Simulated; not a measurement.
## How well the gap of SnO2 (Pnnm) can be computed

The study climbs from cheap functionals to G0W0 on SnO2 (Pnnm) and then asks what each convergence step is worth.

Calculated with an electronic-structure code; density functionals, hybrids, G0W0, plane waves, PAW.

**1. Starting point**

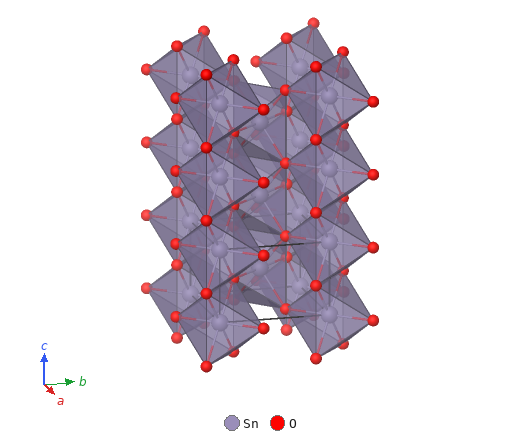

The cell as given, slightly off an axis (tin purple, oxygen red). 1×1×3 cells are drawn. Some periodic images of atoms are drawn too.

The cell and positions are those that the Materials Project relaxed with its own functionals (PBE, PBE+U or r2SCAN), kept fixed. This is not the form that SnO2 usually takes at ambient conditions. At the settings of the band run the largest force is still 0.07 eV/Å. The default PAW set here is soft_2. Its files were made with PBE.

**2. PBE bands**

Levels along a band path, at the cheap level, show where the edges lie and whether the meshes to come will hold them.

This step: DFT, PBE, plane waves, PAW.

The input, input.yaml:

```yaml
crystal:
  lattice:
    - [4.788004, 0.0, 0.0]
    - [0.0, 4.866582, 0.0]
    - [0.0, 0.0, 3.240898]
  atoms:
    - { symbol: Sn, position: [0.5, 0.5, 0.5] }
    - { symbol: Sn, position: [0.0, 0.0, 0.0] }
    - { symbol: O, position: [0.291855, 0.321042, 0.0] }
    - { symbol: O, position: [0.791855, 0.178958, 0.5] }
    - { symbol: O, position: [0.208145, 0.821042, 0.5] }
    - { symbol: O, position: [0.708145, 0.678958, 0.0] }
kpoints:
  mp_grid: { grid: [6, 6, 8] }
  band_path:
    path:
      - [[0.0, 0.0, 0.0], [0.5, 0.0, 0.0], [0.5, 0.5, 0.0], [0.0, 0.5, 0.0], [0.0, 0.0, 0.0], [0.0, 0.0, 0.5], [0.5, 0.0, 0.5], [0.5, 0.5, 0.5], [0.0, 0.5, 0.5], [0.0, 0.0, 0.5]]
      - [[0.5, 0.0, 0.0], [0.5, 0.0, 0.5]]
      - [[0.0, 0.5, 0.0], [0.0, 0.5, 0.5]]
      - [[0.5, 0.5, 0.0], [0.5, 0.5, 0.5]]
    npoints: 10
hamiltonian:
  xc: pbe
scf:
  occupations: { method: fermi_dirac, width: 0.02 }
  n_extra_bands: 6
output:
  forces: true
  stress: true
  eigenvalues: true
  write_density: true
  write_potential: true
  elf: true
  volumetric_format: npy
```

Launch:

```sh
$ dft run input.yaml --threads 3 --pin off --max-ram 64512MiB --backend cuda --events-out ev --progress --plain --runs-dir out --devices 1 --max-vram 24GiB  # rebuilt from the run's record
```

Numbers of over 12 decimals in the logs are rounded to 6 here.

The log of the run:

```text
scf.n_extra_bands = 6 over 26 filled bands (N_el = 52.0): the run solves 32 bands
GPUs: using 1 of 1 available (devices: 1).
Engine: dft, x86_64-unknown-linux-gnu
Pseudopotentials: kind: paw
Pseudopotential: Sn, paw, valence charge 14, recommended cutoff 420 eV (normal), Sn.paw
Pseudopotential: O, paw, valence charge 6, recommended cutoff 420 eV (normal), O.paw
Functional definition: PBE
  parameter kappa = 0.804
  parameter beta = 0.066725
  exchange = pbe_x(kappa = kappa, mu = beta*pi^2/3)
  correlation = pbe_c(beta = beta)
device memory: the entry about to start is reckoned to put 3.4 GiB on a device that reports 74.6 GiB free (of which the cap on the GPU budget leaves the run 24.0 GiB)
GPU FFT provider: cuFFT
GPU libraries: cuBLAS 13.8.2, cuFFT 12.4.0, cuSOLVER 12.3.4
Crystal: 6 atoms, lattice volume = 75.517 Å³
Basis set: ecut = 420 eV, 1479 PW (Γ), exchange–correlation on 72×72×48 points (8 copies of the dense FFT grid, shifted against one another)
Bands: 32, of which v1, the nominal top of the filled ones, is band 26 counted from 1 (25 counted from 0)
Symmetry: 8 space group operations
Space group: Pnnm (ITA 58), of the structure as read, at distance tolerance 4.2e-5 Å
k-points: 80 of 288
Non-local potential: Sn, projectors of the file, l = 0: 2, l = 1: 2, l = 2: 2, l = 3: 2
Non-local potential: O, projectors of the file, l = 0: 2, l = 1: 2, l = 2: 1
PAW form: soft (Blöchl's): semilocal exchange-correlation on the pseudo side does not see the compensation charge
PAW one-centre angular grid: Sn, 590 points (default); XC on 64 Gauss nodes
PAW one-centre angular grid: O, 110 points (default); XC on 64 Gauss nodes
Initial density: superposition of atomic densities (neutral atoms: chi_scale 0, normalization atom), corrected by the library's trained network
Initial wavefunctions: pseudopotential atomic-orbital guess
GPU buffer pool allocated for 31104 grid points (all kernels)
GPU transforms: local potential and band sums: pruned to the plane-wave sphere, on 36×36×24
Functional: x = pbe(κ = 0.804, μ = 0.219515), c = pbe(β = 0.066725)
SCF iter   1: F=—  HF=-14317.954227 eV  |F-HF|=—  |Δ(HF+E_count)|=         —  Δρ=1.33e-3  dr2=6.06e-4  ethr=1.77e-3  ⟨swp⟩=6.7  Hψ=11518  notcnv=0
preconditioner: auto → Resta (q_TF=auto, 2.564 Å⁻¹)  ε∞=3.6  [insulator: Δε(μ)=0.810 eV  Ē_g=19.221 eV  σ=0.020 eV  W_gap=1.00  n_scr=18 (ndim 8)  ℏωp=30.8 eV  f_vac=0.031  D(μ)=0.00/eV (n_scr^D=0)  ε∞_Penn≈3.6]
SCF iter   2: F=—  HF=-14317.955247 eV  |F-HF|=—  |Δ(HF+E_count)|=   1.02e-3  Δρ=6.45e-4  dr2=1.26e-4  ethr=1.17e-6  ⟨swp⟩=2.4  Hψ=5615  notcnv=0  defer=97
SCF iter   3: F=—  HF=-14317.955618 eV  |F-HF|=—  |Δ(HF+E_count)|=   3.71e-4  Δρ=2.69e-4  dr2=3.37e-5  ethr=2.42e-7  ⟨swp⟩=2.8  Hψ=4605  notcnv=0  defer=97
SCF iter   4: F=—  HF=-14317.955799 eV  |F-HF|=—  |Δ(HF+E_count)|=   1.81e-4  Δρ=4.19e-5  dr2=1.13e-6  ethr=6.48e-8  ⟨swp⟩=2.0  Hψ=3515  notcnv=0  defer=97
iter 5 did not close the SCF: its close was put off for the readings that it lacked (scf_convergence_deferred on its scf_iter line)
SCF iter   5: F=-14317.955801 eV  HF=-14317.955801 eV  |F-HF|=5.86e-8  |Δ(HF+E_count)|=   1.70e-6  Δρ=1.21e-5  dr2=8.18e-8  ethr=2.18e-9  ⟨swp⟩=2.6  Hψ=4528  notcnv=0  defer=97
SCF iter   6: F=-14317.955801 eV  HF=-14317.955801 eV  |F-HF|=6.51e-9  |Δ(HF+E_count)|=   8.27e-8  Δρ=4.15e-6  dr2=8.96e-9  ethr=1.57e-10  ⟨swp⟩=10.5  Hψ=18497  notcnv=0
SCF 1 converged in 6 iterations: F = -14317.955801 eV  dr2 = 8.96e-9
[...]
device memory: the entry about to start is reckoned to put 3.1 GiB on a device that reports 68.0 GiB free (of which the cap on the GPU budget leaves the run 24.0 GiB)
NSCF: frozen V_eff on 124 k-points, pencils in batches of 32, up to order 144
SCF converged after 6 iterations
Free energy (F): -14317.955801 eV
Harris-Foulkes:  -14317.955801 eV  (|F-HF|=6.51e-9)
Internal energy: -14317.955801 eV  (E = F + TS)
E sigma→0 (E₀):  -14317.955801 eV
Fermi energy:    9.041129 eV
--- Per-component energies (eV) ---
  E_band       = -154.921609
  E_kinetic    = 1077.547198
  E_local      = -2955.257541  (includes V_loc(G=0)·N_el)
  E_nonlocal   = 133.751493
  E_hartree    = 1519.776075
  E_xc         = -1053.178035
  E_vxc        = -561.558813  (∫ρ·V_xc dr)
  E_paw        = -8928.141815  (= ΣΔE_a)
  E_vpaw       = -888.966328  (= ΣTr[D̂ρ^β])
  E_aug_tail   = 0.009899  (compensation charges beyond the density's cutoff)
  E_ewald      = -4112.463075
  E_smearing   = -0.000000  (= −TS)
  E_closure    = 0.000000  (closes the sum)
  Σ components = -14317.955801   (vs F -14317.955801, Δ=0.00e0)
--- Forces (eV/Å), atoms counted from 1 ---
  atom   1  Sn     0.00000000     0.00000000     0.00000000
  atom   2  Sn     0.00000000     0.00000000     0.00000000
  atom   3  O      0.06022411    -0.03873746     0.00000000
  atom   4  O      0.06022411     0.03873746     0.00000000
  atom   5  O     -0.06022411    -0.03873746     0.00000000
  atom   6  O     -0.06022411     0.03873746     0.00000000
  max |Σ_I F_I| component: 0.00e0 eV/Å
--- Stress (GPa, compression-positive) ---
       -0.341206       0.000000       0.000000
        0.000000      -0.534849       0.000000
        0.000000       0.000000      -0.766189
  P = ⅓ Tr σ = -0.5474 GPa (-5.474 kbar)
--- Band table (eV; the first three rows and the last of 80) ---
  k-point 0: bands = [... 22 lower, 7.5086, 8.0185, 8.0250, 8.6333, 9.4400, 14.3870, 14.7331, 14.8896, ... 2 higher]
  k-point 1: bands = [... 22 lower, 6.9894, 8.0312, 8.0558, 8.5690, 10.4097, 14.6642, 15.3536, 15.5054, ... 2 higher]
  k-point 2: bands = [... 22 lower, 6.2253, 7.9135, 7.9852, 8.2537, 11.9766, 15.0504, 16.7383, 16.8515, ... 2 higher]
  k-point 79: bands = [... 22 lower, 7.8079, 7.8079, 7.9776, 7.9776, 13.0738, 13.0738, 17.3416, 17.3416, ... 2 higher]
```

Wall time 10 s (1 × NVIDIA H100 80GB HBM3 (shared by 3 runs) with 3 threads of AMD EPYC 7R13 (Zen 3), shared host); peak memory 1 GiB; 4.6 s of CPU time.

This step gave:

| Item | Value |
| --- | --- |
| pressure | -0.5474 GPa |
| filled bands | 26 |
| gap | 0.8013 eV |
| valence top at | k = (0.050, 0.000, 0.000) |
| conduction bottom at | Γ |
| least direct gap | 0.8067 eV |

The gap is indirect, with the least direct gap 0.005 eV higher.

The electronic bands at the labelled points (eV, zero at the top of the highest nominally filled band):

| point | band 23 | band 24 | band 25 | band 26 | band 27 | band 28 | band 29 | band 30 |
| --- | --- | --- | --- | --- | --- | --- | --- | --- |
| Γ | -1.13 | -0.62 | -0.61 | -0.01 | 0.80 | 5.75 | 6.09 | 6.25 |
| X | -1.11 | -1.11 | -0.43 | -0.43 | 3.86 | 3.86 | 6.68 | 6.68 |
| S | -1.23 | -1.23 | -0.73 | -0.73 | 4.35 | 4.35 | 7.21 | 7.21 |
| Y | -1.09 | -1.09 | -0.55 | -0.55 | 4.02 | 4.02 | 7.12 | 7.12 |
| Γ | -1.13 | -0.62 | -0.61 | -0.01 | 0.80 | 5.75 | 6.09 | 6.25 |
| Z | -1.43 | -1.43 | -1.04 | -1.04 | 5.65 | 5.65 | 9.43 | 9.43 |
| U | -0.82 | -0.82 | -0.71 | -0.71 | 5.94 | 5.94 | 7.80 | 7.80 |
| R | -0.83 | -0.83 | -0.66 | -0.66 | 4.44 | 4.44 | 8.70 | 8.70 |
| T | -1.02 | -1.02 | -0.60 | -0.60 | 5.85 | 5.85 | 7.57 | 7.57 |
| Z | -1.43 | -1.43 | -1.04 | -1.04 | 5.65 | 5.65 | 9.43 | 9.43 |
| jump to X | -1.11 | -1.11 | -0.43 | -0.43 | 3.86 | 3.86 | 6.68 | 6.68 |
| U | -0.82 | -0.82 | -0.71 | -0.71 | 5.94 | 5.94 | 7.80 | 7.80 |
| jump to Y | -1.09 | -1.09 | -0.55 | -0.55 | 4.02 | 4.02 | 7.12 | 7.12 |
| T | -1.02 | -1.02 | -0.60 | -0.60 | 5.85 | 5.85 | 7.57 | 7.57 |
| jump to S | -1.23 | -1.23 | -0.73 | -0.73 | 4.35 | 4.35 | 7.21 | 7.21 |
| R | -0.83 | -0.83 | -0.66 | -0.66 | 4.44 | 4.44 | 8.70 | 8.70 |

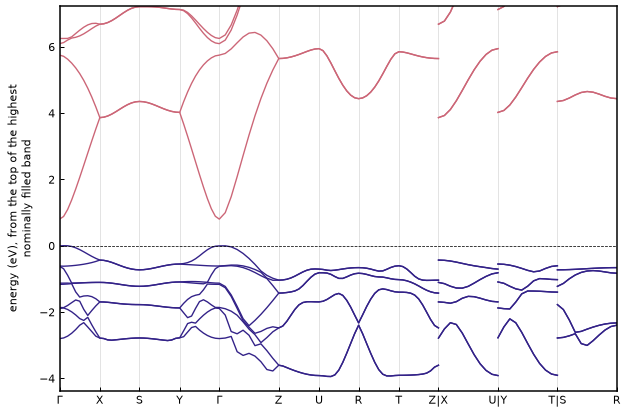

Electronic bands along the path; lines of filled and empty bands in two colours.

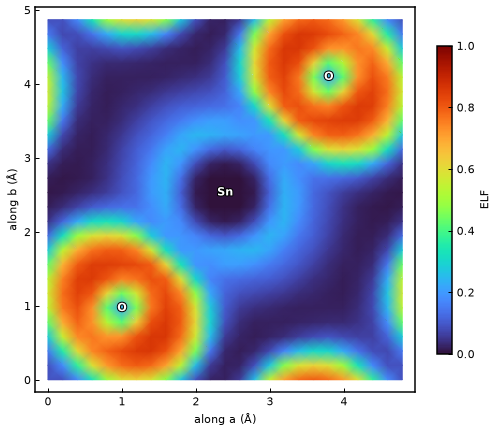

ELF in the ab plane at fractional z = 0.000, with atoms of Sn and O within 0.2 Å of it. It is the smooth field of the valence electrons, not physical close to the nuclei. The map starts off the cell's origin, so that atoms lie inside it.

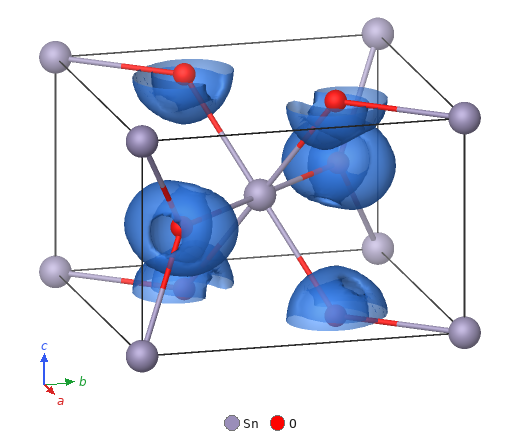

Surface of ELF = 0.79.

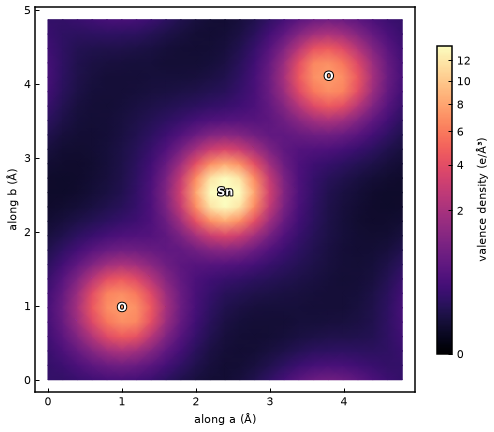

Valence density in the ab plane at fractional z = 0.000, with atoms of Sn and O within 0.2 Å of it. It is the smooth field of the valence electrons, not physical close to the nuclei. The map starts off the cell's origin, so that atoms lie inside it. The colour scale is stretched toward low values.

**3. LDA**

Another semilocal functional, at almost no cost, to see the spread among them.

This step: DFT, LDA, plane waves, PAW.

The input, input.yaml:

```yaml
crystal:
  lattice:
    - [4.788004, 0.0, 0.0]
    - [0.0, 4.866582, 0.0]
    - [0.0, 0.0, 3.240898]
  atoms:
    - { symbol: Sn, position: [0.5, 0.5, 0.5] }
    - { symbol: Sn, position: [0.0, 0.0, 0.0] }
    - { symbol: O, position: [0.291855, 0.321042, 0.0] }
    - { symbol: O, position: [0.791855, 0.178958, 0.5] }
    - { symbol: O, position: [0.208145, 0.821042, 0.5] }
    - { symbol: O, position: [0.708145, 0.678958, 0.0] }
kpoints:
  mp_grid: { grid: [6, 6, 8] }
  band_path:
    path:
      - [0.0, 0.0, 0.0]
      - [0.5, 0.0, 0.0]
      - [0.5, 0.5, 0.0]
      - [0.0, 0.5, 0.0]
      - [0.0, 0.0, 0.5]
      - [0.5, 0.0, 0.5]
      - [0.5, 0.5, 0.5]
      - [0.0, 0.5, 0.5]
      - [0.05, 0.0, 0.0]
    npoints: 1
hamiltonian:
  xc: lda
scf:
  occupations: { method: fixed }
  n_extra_bands: 6
output:
  forces: true
  stress: true
  eigenvalues: true
```

The log of the run:

```text
[...]
GPUs: using 1 of 1 available (devices: 1).
[...]
GPU FFT provider: cuFFT
GPU libraries: cuBLAS 13.8.2, cuFFT 12.4.0, cuSOLVER 12.3.4
Crystal: 6 atoms, lattice volume = 75.517 Å³
Basis set: ecut = 420 eV, 1479 PW (Γ)
Bands: 32, of which v1, the nominal top of the filled ones, is band 26 counted from 1 (25 counted from 0)
Symmetry: 8 space group operations
[...]
k-point 0: bands = [... 22 lower, 7.1022, 7.6260, 7.6325, 8.2504, 8.9332, 13.7701, 14.1156, 14.2681, ... 2 higher]
  k-point 1: bands = [... 22 lower, 6.5687, 7.6401, 7.6644, 8.1936, 9.9056, 14.0535, 14.7409, 14.8889, ... 2 higher]
  k-point 2: bands = [... 22 lower, 5.7851, 7.5231, 7.5945, 7.8690, 11.4600, 14.4483, 16.1238, 16.2336, ... 2 higher]
  k-point 79: bands = [... 22 lower, 7.4118, 7.4118, 7.5967, 7.5967, 12.4863, 12.4863, 16.6856, 16.6856, ... 2 higher]
[key lines of the parts left out:]
SCF converged after 7 iterations
Free energy (F): -13980.185708 eV
Fermi energy:    8.250439 eV
P = ⅓ Tr σ = -11.2172 GPa (-112.172 kbar)
```

It took 5.2 s on 1 × NVIDIA H100 80GB HBM3 (shared by 3 runs) with 3 threads; peak memory 0.98 GiB; 5.5 s of CPU time.

Numbers from this step:

```
pressure             : -11.22 GPa
gap                  : 0.6736 eV
valence top at       : k = (0.050, 0.000, 0.000)
conduction bottom at : Γ
least direct gap     : 0.6827 eV
```

The gap stands −0.13 eV against PBE.

**4. PBE+SOC**

Spin-orbit coupling can split or shift the edges; a non-collinear run measures by how much.

This step: DFT, PBE with spin-orbit coupling, plane waves, PAW.

Changes to input.yaml since step 3:

```diff
@@ -27,6 +27,9 @@
 hamiltonian:
-  xc: lda
+  xc: pbe
 scf:
-  occupations: { method: fixed }
-  n_extra_bands: 6
+  occupations: { method: fermi_dirac, width: 0.02 }
+  n_extra_bands: 12
+magnetization:
+  noncollinear: true
+  spin_orbit: true
 output:
```

The log of the run:

```text
[...]
GPUs: using 1 of 1 available (devices: 1).
[...]
non-collinear run that drives no moment, with spin-orbit: no starting moment large enough to seed its density (crystal.atoms[].spin), no starting occupations that ask for one, no magnetisation constraint and no magnetic field, so the semilocal B_xc is pinned to zero
[...]
k-point 1: bands = [... 48 lower, 8.0561, 8.0561, 8.5660, 8.5660, 10.4107, 10.4107, 14.6669, 14.6669, ... 8 higher]
  k-point 2: bands = [... 48 lower, 7.9827, 7.9827, 8.2507, 8.2507, 11.9769, 11.9769, 15.0520, 15.0520, ... 8 higher]
  k-point 79: bands = [... 48 lower, 7.9749, 7.9749, 7.9749, 7.9749, 13.0712, 13.0712, 13.0712, 13.0712, ... 8 higher]
[key lines of the parts left out:]
SCF converged after 8 iterations
Magnetization: |M| = 0.0000 μB,  M = (+0.0000, +0.0000, +0.0000) μB
Free energy (F): -14322.216308 eV
Fermi energy:    9.040954 eV
P = ⅓ Tr σ = -0.5884 GPa (-5.884 kbar)
```

The job ended after 9.3 s (1 × NVIDIA H100 80GB HBM3 (shared by 3 runs) with 3 threads; peak memory 0.99 GiB; 13 s of CPU time).

Numbers from this step:

```
pressure             : -0.5884 GPa
gap                  : 0.8065 eV
valence top at       : k = (0.050, 0.000, 0.000)
conduction bottom at : Γ
least direct gap     : 0.8117 eV
```

The gap stands +0.01 eV against PBE.

**5. r2SCAN**

r2SCAN sits between gradient functionals and hybrids in what it does to gaps, at little more than semilocal cost.

This step: DFT, r2SCAN, plane waves, PAW.

Changes to input.yaml since step 4:

```diff
@@ -27,9 +27,6 @@
 hamiltonian:
-  xc: pbe
+  xc: r2scan
 scf:
-  occupations: { method: fermi_dirac, width: 0.02 }
-  n_extra_bands: 12
-magnetization:
-  noncollinear: true
-  spin_orbit: true
+  occupations: { method: fixed }
+  n_extra_bands: 6
 output:
```

The log of the run:

```text
[...]
GPUs: using 1 of 1 available (devices: 1).
[...]
GPU FFT provider: cuFFT
GPU libraries: cuBLAS 13.8.2, cuFFT 12.4.0, cuSOLVER 12.3.4
Crystal: 6 atoms, lattice volume = 75.517 Å³
Basis set: ecut = 500 eV, 1931 PW (Γ), exchange–correlation on 144×144×96 points (64 copies of the dense FFT grid, shifted against one another)
[...]
k-point 0: bands = [... 22 lower, 7.1072, 7.5804, 7.5891, 8.2173, 9.6162, 14.6662, 15.0488, 15.2078, ... 2 higher]
  k-point 1: bands = [... 22 lower, 6.5857, 7.5949, 7.6220, 8.1277, 10.5661, 14.9667, 15.6846, 15.8394, ... 2 higher]
  k-point 2: bands = [... 22 lower, 5.7991, 7.4701, 7.5466, 7.8024, 12.1808, 15.4010, 17.1229, 17.2395, ... 2 higher]
  k-point 79: bands = [... 22 lower, 7.3633, 7.3633, 7.5122, 7.5122, 13.3871, 13.3871, 17.6815, 17.6815, ... 2 higher]
[key lines of the parts left out:]
SCF converged after 7 iterations
Free energy (F): -14352.329593 eV
Fermi energy:    8.217308 eV
P = ⅓ Tr σ = -8.1932 GPa (-81.932 kbar)
```

The job ended after 5.3 s (1 × NVIDIA H100 80GB HBM3 (shared by 3 runs) with 3 threads; peak memory 1 GiB; 6.2 s of CPU time).

Numbers from this step:

* pressure: -8.193 GPa
* gap: 1.399 eV
* valence top at: Γ
* conduction bottom at: Γ
* least direct gap: 1.399 eV

The gap stands +0.60 eV against PBE.

**6. HSE06**

The screened hybrid is the usual rung above semilocal functionals: a quarter of exact exchange, cut off beyond a few ångström.

This step: DFT, HSE06, plane waves, PAW.

Changes to input.yaml since step 5:

```diff
@@ -13,3 +13,3 @@
 kpoints:
-  mp_grid: { grid: [6, 6, 8] }
+  mp_grid: { grid: [4, 4, 4] }
   band_path:
@@ -27,3 +27,3 @@
 hamiltonian:
-  xc: r2scan
+  xc: hse06
 scf:
@@ -35 +35,5 @@
   eigenvalues: true
+  write_density: true
+  write_potential: true
+  elf: true
+  volumetric_format: npy
```

The log of the run:

```text
[...]
--- Band table (eV; the first three rows and the last of 27) ---
  k-point 0: bands = [... 22 lower, 6.4020, 6.7547, 6.7718, 7.3380, 9.7648, 15.0713, 15.2455, 15.4178, ... 2 higher]
  k-point 1: bands = [... 22 lower, 5.0349, 6.6176, 6.7106, 6.8944, 12.4377, 15.8869, 17.4111, 17.5425, ... 2 higher]
  k-point 2: bands = [... 22 lower, 5.7776, 5.7776, 6.1891, 6.1891, 15.0448, 15.0448, 18.7980, 18.7980, ... 2 higher]
  k-point 26: bands = [... 22 lower, 6.4863, 6.4863, 6.5841, 6.5841, 13.6634, 13.6634, 17.9517, 17.9517, ... 2 higher]
[key lines of the parts left out:]
Free energy (F): -14325.403753 eV
Fermi energy:    7.338012 eV
P = ⅓ Tr σ = -9.6187 GPa (-96.187 kbar)
```

Elapsed: 36 s, on 1 × NVIDIA H100 80GB HBM3 (shared by 3 runs) with 3 threads; peak memory 2.2 GiB.

Numbers from this step:

```yaml
gap: 2.427 eV
valence_top_at: Γ
conduction_bottom_at: Γ
least_direct_gap: 2.427 eV
```

The gap stands +1.63 eV against PBE.

**7. PBE0**

PBE0 keeps its quarter of exact exchange at all distances, which suits crystals with ε∞ near 4 best.

This step: DFT, PBE0, plane waves, PAW.

Changes to input.yaml since step 6:

```diff
@@ -27,3 +27,3 @@
 hamiltonian:
-  xc: hse06
+  xc: pbe0
 scf:
@@ -35,5 +35 @@
   eigenvalues: true
-  write_density: true
-  write_potential: true
-  elf: true
-  volumetric_format: npy
```

The log of the run:

```text
[...]
GPUs: using 1 of 1 available (devices: 1).
[...]
GPU FFT provider: cuFFT
GPU libraries: cuBLAS 13.8.2, cuFFT 12.4.0, cuSOLVER 12.3.4
Crystal: 6 atoms, lattice volume = 75.517 Å³
Basis set: ecut = 420 eV, 1479 PW (Γ), exchange–correlation on 72×72×48 points (8 copies of the dense FFT grid, shifted against one another)
[...]
--- Band table (eV; the first three rows and the last of 27) ---
  k-point 0: bands = [... 22 lower, 6.0060, 6.3645, 6.3823, 6.9373, 10.0736, 15.4424, 15.5961, 15.7708, ... 2 higher]
  k-point 1: bands = [... 22 lower, 4.6314, 6.2175, 6.3115, 6.4872, 12.7948, 16.2719, 17.7781, 17.9110, ... 2 higher]
  k-point 2: bands = [... 22 lower, 5.3592, 5.3592, 5.7796, 5.7796, 15.4301, 15.4301, 19.1668, 19.1668, ... 2 higher]
  k-point 26: bands = [... 22 lower, 6.0813, 6.0813, 6.1769, 6.1769, 14.0286, 14.0286, 18.3078, 18.3078, ... 2 higher]
[key lines of the parts left out:]
Free energy (F): -14324.281289 eV
Fermi energy:    6.937307 eV
P = ⅓ Tr σ = -9.7651 GPa (-97.651 kbar)
```

It took 20 s on 1 × NVIDIA H100 80GB HBM3 (shared by 3 runs) with 3 threads; peak memory 2.2 GiB; 36 s of CPU time.

This step gave:

| Property | Result |
| --- | --- |
| gap | 3.136 eV |
| valence top at | Γ |
| conduction bottom at | Γ |
| least direct gap | 3.136 eV |

The gap stands +2.33 eV against PBE.

(Part 1 of 3 ends here.)

[Paths, hosts, dates, memory and timing lines, banners, echoed tables and standing remarks are left out of the program output.]

[Logs are printed without paths, hosts, clocks, repeated set-up lines and the standing remarks that a program may print on its own settings, such as how far it seeks lower states.]

[Runs of the session that timed out or met a known fault of the program may be left out.]

[Cells called generated may have been cut or substituted from an entry of the Crystallography Open Database or the Materials Project.]

[Hosts, paths, dates, database ids (printed as entryN), source tags and the programs' standing remarks are cut or masked in the printed files.]
